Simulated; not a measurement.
## Electronic structure of Te₂Mo in real space

Input

```
crystal:
  lattice:
    - [3.5182, 0.0, 0.0]
    - [-1.7591, 3.0468505756, 0.0]
    - [0.0, 0.0, 13.9736]
  atoms:
    - { symbol: Te, position: [0.6666666667, 0.3333333333, 0.379] }
    - { symbol: Te, position: [0.3333333333, 0.6666666667, 0.879] }
    - { symbol: Te, position: [0.6666666667, 0.3333333333, 0.121] }
    - { symbol: Te, position: [0.3333333333, 0.6666666667, 0.621] }
    - { symbol: Mo, position: [0.6666666667, 0.3333333333, 0.75] }
    - { symbol: Mo, position: [0.3333333333, 0.6666666667, 0.25] }
hamiltonian:
  xc: lda
  pseudopotentials: { kind: paw_fr }
magnetization:
  noncollinear: true
  spin_orbit: true
kpoints:
  mp_grid: { grid: [9, 9, 2] }
scf:
  occupations: { method: fermi_dirac, width: 0.05 }
output:
  forces: true
  stress: true
  eigenvalues: true
  write_density: true
  write_potential: true
  elf: true
  volumetric_format: npy
```

Run with:

```sh
dft run input.yaml --threads 2 --pin off --max-ram 5120MiB --backend cpu --events-out ev --progress --plain --runs-dir out
```

Below, planes, directions and counts refer to the conventional cell (a = 3.52 Å, b = 3.52 Å, c = 13.97 Å, α = 90.00°, β = 90.00°, γ = 120.00°).

Space group P6₃/mmc; computed pressure about −3 GPa in this cell.

All numbers below come from an electronic-structure code, Kohn-Sham DFT of a periodic cell, LDA, spin-orbit coupling, built-in PAW.

In a PAW calculation such maps are meaningful between the atoms, not at the nuclei.

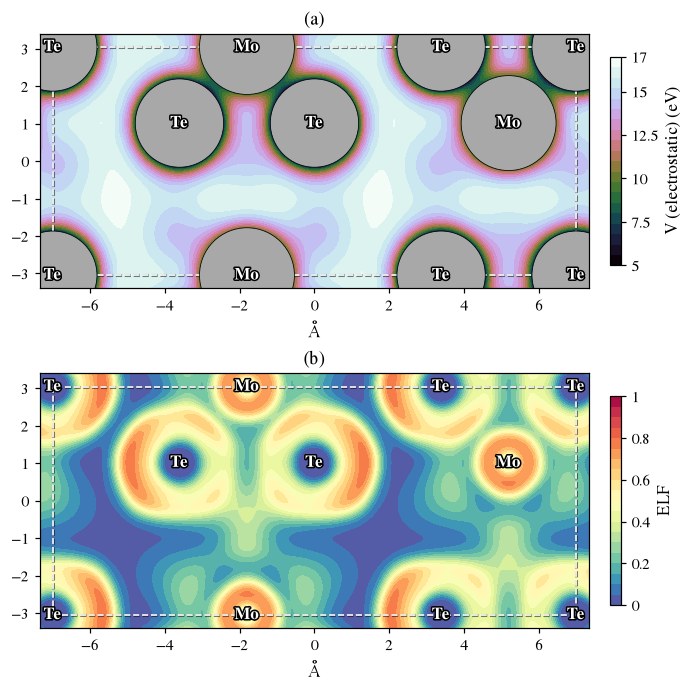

Figure 1. (a) electrostatic potential (local pseudopotential plus Hartree) felt by an electron; (b) ELF on the (110) plane of the conventional cell. Grey discs cover the atomic cores in the potential map.

> What does the map show?

The section cuts through Te and Mo sites.
Te–Mo (2.72 Å): the ELF is about 0.55 at the midpoint.
The features right at Mo lie inside the PAW spheres, where the map follows smoothed inner orbitals and isn't to be read closely.
Outside the cores the potential energy rises away from the atoms and is highest about 2.6 Å from the nearest atoms; its zero is arbitrary.

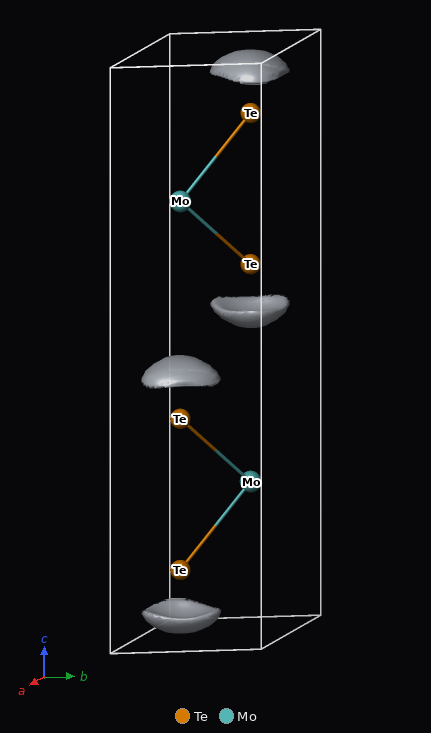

Figure 2. Isosurface of the ELF at 0.7 (grey), seen slightly off an axis. Core shells and regions of very low density are left out. Sticks mark near contacts.

> Where are the electrons localised?

The surface consists of four lobes on Te, pointing away from the bonds (lone pairs), counted in one cell of 6 atoms. Any copies at cell faces, edges or corners count once.

> Metal or insulator at this level of theory?

It is gapped, with a Kohn–Sham gap of 0.74 eV on the k-point mesh, an upper bound to the gap of this method.

The LDA single point with spin-orbit coupling behind this (6 atoms in its input) took 62 s on 2 threads of Arm Neoverse V1, with a peak memory of 1.2 GiB. The host was shared, so the time is rough. The program was a development build.
